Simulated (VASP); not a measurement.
GaN: Born-charge calculation (part 1 of 2)

System: GaN (Fm-3m, 2 atoms in the cell).
Method: Kohn-Sham DFT of a periodic cell, LDA, VASP PAW LDA potentials, recommended, no spin polarisation (VASP 6.6.1).

The structure derives from a Materials Project entry.

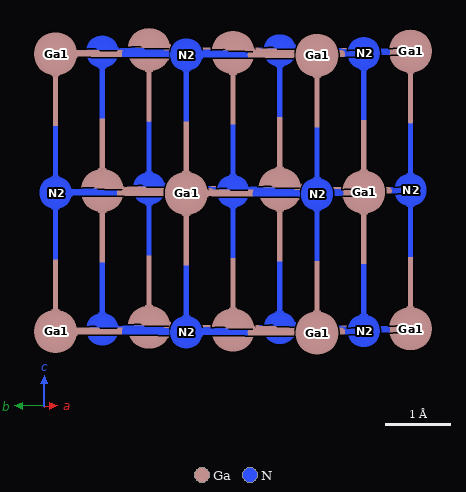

**Figure 1.** The structure (ball-and-stick view of the cell 4 times as large as that of the calculation, set on its symmetry axes, seen at an oblique angle; atoms are numbered from 1 in the order of the input).

INCAR
```
SYSTEM = GaN
PREC = Accurate
ENCUT = 600
EDIFF = 1E-8
ISMEAR = 0
SIGMA = 0.02
LREAL = .False.
LASPH = .True.
NELM = 80
ALGO = Fast
ISIF = 2
LWAVE = .False.
LCHARG = .False.
GGA = CA
LEPSILON = .True.
IBRION = 8
NSW = 1
```

KPOINTS
```
regular mesh
0
Gamma
  14 14 14
  0 0 0
```

POSCAR
```
GaN
1.0
    0.0000000000      2.1523200000      2.1523200000
    2.1523200000      0.0000000000      2.1523200000
    2.1523200000      2.1523200000      0.0000000000
Ga N
1 1
Direct
    0.0000000000      0.0000000000      0.0000000000
    0.5000000000      0.5000000000      0.5000000000
```

Run on 1 thread of Intel Xeon @ 2.50GHz (Skylake/Cascade Lake), 64 GiB of memory available, shared host.

Launched with:
```bash
cat potpaw_LDA.64/Ga_d/POTCAR potpaw_LDA.64/N/POTCAR > POTCAR
mpirun -np 1 vasp_std > vasp.out
```

OSZICAR
```
N       E                     dE             d eps       ncg     rms          rms(c)
DAV:   1     0.844284306991E+02    0.84428E+02   -0.10541E+04  2978   0.283E+03
DAV:   2    -0.823755765595E+01   -0.92666E+02   -0.87129E+02  3052   0.377E+02
DAV:   3    -0.146438367300E+02   -0.64063E+01   -0.63623E+01  3024   0.841E+01
DAV:   4    -0.147364759796E+02   -0.92639E-01   -0.92503E-01  3255   0.101E+01
DAV:   5    -0.147374959078E+02   -0.10199E-02   -0.10199E-02  2935   0.105E+00    0.696E+00
RMM:   6    -0.130466021596E+02    0.16909E+01   -0.31677E+00  3044   0.153E+01    0.210E+00
RMM:   7    -0.130206764495E+02    0.25926E-01   -0.20510E-01  3107   0.500E+00    0.141E+00
RMM:   8    -0.129985603939E+02    0.22116E-01   -0.54132E-02  3065   0.258E+00    0.367E-01
RMM:   9    -0.129957480447E+02    0.28123E-02   -0.10704E-02  3239   0.950E-01    0.674E-02
RMM:  10    -0.129959010496E+02   -0.15300E-03   -0.14356E-03  3332   0.417E-01    0.515E-02
[... 123 further cycles ...]
RMM:   3    -0.224953138232E+00   -0.10357E-02   -0.11302E-03 11480   0.305E-01    0.658E-02
RMM:   4    -0.226120310140E+00   -0.11672E-02   -0.32915E-04 11413   0.142E-01    0.172E-02
RMM:   5    -0.226188753992E+00   -0.68444E-04   -0.12958E-05 12090   0.345E-02    0.439E-03
RMM:   6    -0.226148217854E+00    0.40536E-04   -0.68034E-07 11816   0.827E-03    0.149E-03
RMM:   7    -0.226140908102E+00    0.73098E-05   -0.10125E-07 12220   0.250E-03    0.335E-04
RMM:   8    -0.226142498108E+00   -0.15900E-05   -0.54330E-08 11657   0.949E-04    0.123E-04
RMM:   9    -0.226141405137E+00    0.10930E-05   -0.53806E-08 12994   0.588E-04    0.317E-05
RMM:  10    -0.226141045629E+00    0.35951E-06   -0.54669E-08 13426   0.478E-04    0.231E-06
RMM:  11    -0.226141008784E+00    0.36844E-07   -0.48434E-08 13591   0.452E-04    0.938E-07
RMM:  12    -0.226141007032E+00    0.17523E-08   -0.36479E-08 13976   0.444E-04    0.509E-07
 Linear response finished
```

Parts of OUTCAR
```
SYSTEM = GaN
   PREC = Accurate
   ENCUT = 600
   EDIFF = 1E-8
   ISMEAR = 0
   LREAL = .False.
   LASPH = .True.
   NELM = 80
   ISIF = 2
   GGA = CA
   LEPSILON = .True.
   IBRION = 8
   NSW = 1

 ion  position               nearest neighbor table
   1  0.000  0.000  0.000-   2 2.15   2 2.15   2 2.15   2 2.15   2 2.15   2 2.15
   2  0.500  0.500  0.500-   1 2.15   1 2.15   1 2.15   1 2.15   1 2.15   1 2.15

  LATTYP: Found a face centered cubic cell.
 ALAT       =     4.3046400000

  Lattice vectors:

 A1 = (   0.0000000000,   2.1523200000,   2.1523200000)
 A2 = (   2.1523200000,   0.0000000000,   2.1523200000)
 A3 = (   2.1523200000,   2.1523200000,   0.0000000000)

Analysis of symmetry for initial positions (statically):
=====================================================================
 Subroutine PRICEL returns:
 Original cell was already a primitive cell.

 Routine SETGRP: Setting up the symmetry group for a
 face centered cubic supercell.

 Subroutine GETGRP returns: Found 48 space group operations
 (whereof 48 operations were pure point group operations)
 out of a pool of 48 trial point group operations.

The static configuration has the point symmetry O_h .

Analysis of symmetry for dynamics (positions and initial velocities):
=====================================================================
 Subroutine PRICEL returns:
 Original cell was already a primitive cell.

 Routine SETGRP: Setting up the symmetry group for a
 face centered cubic supercell.

 Subroutine GETGRP returns: Found 48 space group operations
 (whereof 48 operations were pure point group operations)
 out of a pool of 48 trial point group operations.

The dynamic configuration has the point symmetry O_h .

 Subroutine INISYM returns: Found 48 space group operations
 (whereof 48 operations are pure point group operations),
 and found     1 'primitive' translations

----------------------------------------------------------------------------------------

                                     Primitive cell

  volume of cell :      19.9412

  direct lattice vectors                    reciprocal lattice vectors
     0.000000000  2.152320000  2.152320000    -0.232307464  0.232307464  0.232307464
     2.152320000  0.000000000  2.152320000     0.232307464 -0.232307464  0.232307464
     2.152320000  2.152320000  0.000000000     0.232307464  0.232307464 -0.232307464

  length of vectors
     3.043840135  3.043840135  3.043840135     0.402368330  0.402368330  0.402368330

  position of ions in fractional coordinates (direct lattice)
     0.000000000  0.000000000  0.000000000
     0.500000000  0.500000000  0.500000000

  ion indices of the primitive-cell ions
   primitive index   ion index
                 1           1
                 2           2

----------------------------------------------------------------------------------------

 KPOINTS: regular mesh

Automatic generation of k-mesh.
 Grid dimensions read from file:
 generate k-points for:   14   14   14

 Generating k-lattice:

  Cartesian coordinates                     Fractional coordinates (reciprocal lattice)
    -0.016593390  0.016593390  0.016593390     0.071428571  0.000000000  0.000000000
     0.016593390 -0.016593390  0.016593390     0.000000000  0.071428571  0.000000000
     0.016593390  0.016593390 -0.016593390     0.000000000  0.000000000  0.071428571

  Length of vectors
     0.028740595  0.028740595  0.028740595

  Shift w.r.t. Gamma in fractional coordinates (k-lattice)
     0.000000000  0.000000000  0.000000000

 Subroutine IBZKPT returns following result:
 ===========================================

 Found    104 irreducible k-points:

 Following reciprocal coordinates:
            Coordinates               Weight
  0.000000  0.000000  0.000000      1.000000
  0.071429  0.000000  0.000000      8.000000
  0.142857  0.000000  0.000000      8.000000
  0.214286  0.000000  0.000000      8.000000
  0.285714  0.000000  0.000000      8.000000
  0.357143  0.000000  0.000000      8.000000
  0.428571  0.000000  0.000000      8.000000
  0.500000  0.000000  0.000000      4.000000
  0.071429  0.071429  0.000000      6.000000
  0.142857  0.071429  0.000000     24.000000
  0.214286  0.071429  0.000000     24.000000
  0.285714  0.071429  0.000000     24.000000
  0.357143  0.071429  0.000000     24.000000
  0.428571  0.071429  0.000000     24.000000
  0.500000  0.071429  0.000000     24.000000
 -0.428571  0.071429  0.000000     24.000000
 -0.357143  0.071429  0.000000     24.000000
 -0.285714  0.071429  0.000000     24.000000
 -0.214286  0.071429  0.000000     24.000000
 -0.142857  0.071429  0.000000     24.000000
 -0.071429  0.071429  0.000000     12.000000
  0.142857  0.142857  0.000000      6.000000
  0.214286  0.142857  0.000000     24.000000
  0.285714  0.142857  0.000000     24.000000
 [... further k-points ...]
   k-points           NKPTS =    104   k-points in BZ     NKDIM =    104   number of bands    NBANDS=     13
   number of dos      NEDOS =    301   number of ions     NIONS =      2
   total plane-waves  NPLWV =  13824
   dimension x,y,z NGX =    24 NGY =   24 NGZ =   24
   dimension x,y,z NGXF=    48 NGYF=   48 NGZF=   48
   ions per type =               1   1
   NGX,Y,Z   is equivalent  to a cutoff of  13.11, 13.11, 13.11 a.u.
   NGXF,Y,Z  is equivalent  to a cutoff of  26.22, 26.22, 26.22 a.u.
 SYSTEM =  GaN
   PREC   = accura    normal or accurate (medium, high low for compatibility)
   ISTART =      0    job   : 0-new  1-cont  2-samecut
   ICHARG =      2    charge: 1-file 2-atom 10-const
   ISPIN  =      1    spin polarized calculation?
   LNONCOLLINEAR =      F non collinear calculations
   LSORBIT =      F    spin-orbit coupling
   LASPH  =      T    aspherical Exc in radial PAW
   ENCUT  =  600.0 eV  44.10 Ry    6.64 a.u.   6.08  6.08  6.08*2*pi/ulx,y,z
   NELM   =     80;   NELMIN=  2; NELMDL= -5     # of ELM steps
   EDIFF  = 0.1E-07   stopping-criterion for ELM
   LREAL  =      F    real-space projection
   EDIFFG = 0.1E-06   stopping-criterion for IOM
   NSW    =      1    number of steps for IOM
   IBRION =      8    ionic relax: 0-MD 1-quasi-New 2-CG
   NFREE  =      0    steps in history (QN), initial steepest desc. (CG)
   ISIF   =      2    stress and relaxation
   ISYM   =      2    0-nonsym 1-usesym 2-fastsym
   POTIM  = 0.5000    time-step for ionic-motion
   TEBEG  =    0.0;   TEEND  =   0.0 temperature during run
   PSTRESS=    0.0 pullay stress
   NELECT =      18.0000    total number of electrons
   NUPDOWN=      -1.0000    fix difference up-down
   EMIN   =  10.00;   EMAX   =-10.00  energy-range for DOS
   EFERMI =   0.00;   METHOD = LEGACY
   ISMEAR =     0;   SIGMA  =   0.02  broadening in eV -4-tet -1-fermi 0-gaus
   EFERMI_NEDOS =   21; number of points for ismear=-14 and -15
   IALGO  =     68    algorithm
   IMIX   =      4    mixing-type and parameters
     AMIX     =   0.40;   BMIX     =  1.00
     AMIX_MAG =   1.60;   BMIX_MAG =  1.00
  volume/ion in A,a.u.               =       9.97        67.28
  Fermi-wavevector in a.u.,A,eV,Ry     =   1.582154  2.989838 34.058268  2.503212
  Thomas-Fermi vector in A             =   2.682121
   LORBIT       =      0    0 simple, 1 ext, 2 COOP (PROOUT), +10 PAW based schemes
   GGA     = CA    functional components
   LHFCALC =     F    Hartree Fock is set to
   AEXX    =    0.0000 exact exchange contribution
   IVDW    =     0    specifies the selected vdW correction
   LEPSILON=     T    determine dielectric tensor
   LRPA    =     F    only Hartree local field effects (RPA)
 non-spin polarized calculation
 RMM-DIIS sequential band-by-band and
 Gauss-broadening in eV      SIGMA  =   0.02
  energy-cutoff  :      600.00
  volume of cell :       19.94
 maximum number of plane-waves:       678
   NGX = 13   NGY = 13   NGZ = 13

--------------------------------------- Ionic step        1  -------------------------------------------

 number of electron      17.9999996 magnetization

 E-fermi :   7.0459     XC(G=0): -13.1677     alpha+bet :-15.2483

 val. band max:        7.0023278232   @ k =  -0.2143   0.1429   0.0000
 cond. band min:       7.0797488662   @ k =   0.5000   0.5000   0.0000
 fundamental gap:      0.0774210430
 Fermi energy:         7.0458739477

 k-point     1 :       0.0000    0.0000    0.0000
  band No.  band energies     occupation
      1      -9.6610      2.00000
      2      -7.1148      2.00000
      3      -7.1148      2.00000
      4      -7.1148      2.00000
      5      -7.0306      2.00000
      6      -7.0306      2.00000
      7       6.5294      2.00000
      8       6.5294      2.00000
      9       6.5294      2.00000
     10       8.6890      0.00000
     11      21.3695      0.00000
     12      21.3701      0.00000
     13      21.3793      0.00000

 k-point     2 :       0.0714    0.0000    0.0000
  band No.  band energies     occupation
      1      -9.5653      2.00000
      2      -7.1178      2.00000
      3      -7.1095      2.00000
      4      -7.1095      2.00000
      5      -7.0367      2.00000
      6      -7.0367      2.00000
      7       5.8076      2.00000
      8       6.5386      2.00000
      9       6.5386      2.00000
     10       9.3044      0.00000
     11      19.5983      0.00000
     12      20.6995      0.00000
     13      20.7090      0.00000

 k-point     3 :       0.1429    0.0000    0.0000
  band No.  band energies     occupation
      1      -9.2829      2.00000
      2      -7.1258      2.00000
      3      -7.1058      2.00000
      4      -7.1058      2.00000
      5      -7.0426      2.00000
      6      -7.0426      2.00000
      7       4.4811      2.00000
      8       6.5671      2.00000
      9       6.5671      2.00000
     10      10.2929      0.00000
     11      17.8428      0.00000
     12      19.5028      0.00000
     13      19.5052      0.00000

 k-point     4 :       0.2143    0.0000    0.0000
  band No.  band energies     occupation
      1      -8.8311      2.00000
      2      -7.1353      2.00000
      3      -7.1297      2.00000
      4      -7.1297      2.00000
      5      -7.0216      2.00000
      6      -7.0216      2.00000
      7       3.0331      2.00000
      8       6.6156      2.00000
      9       6.6156      2.00000
     10      11.1110      0.00000
     11      16.5453      0.00000
     12      18.2556      0.00000
     13      18.2557      0.00000
```

Cost: the VASP run behind this (2 atoms in its input) needed 6.5 min of wall time on one MPI rank of Intel Xeon Platinum 8259CL (Skylake/Cascade Lake). The machine was shared with other jobs.
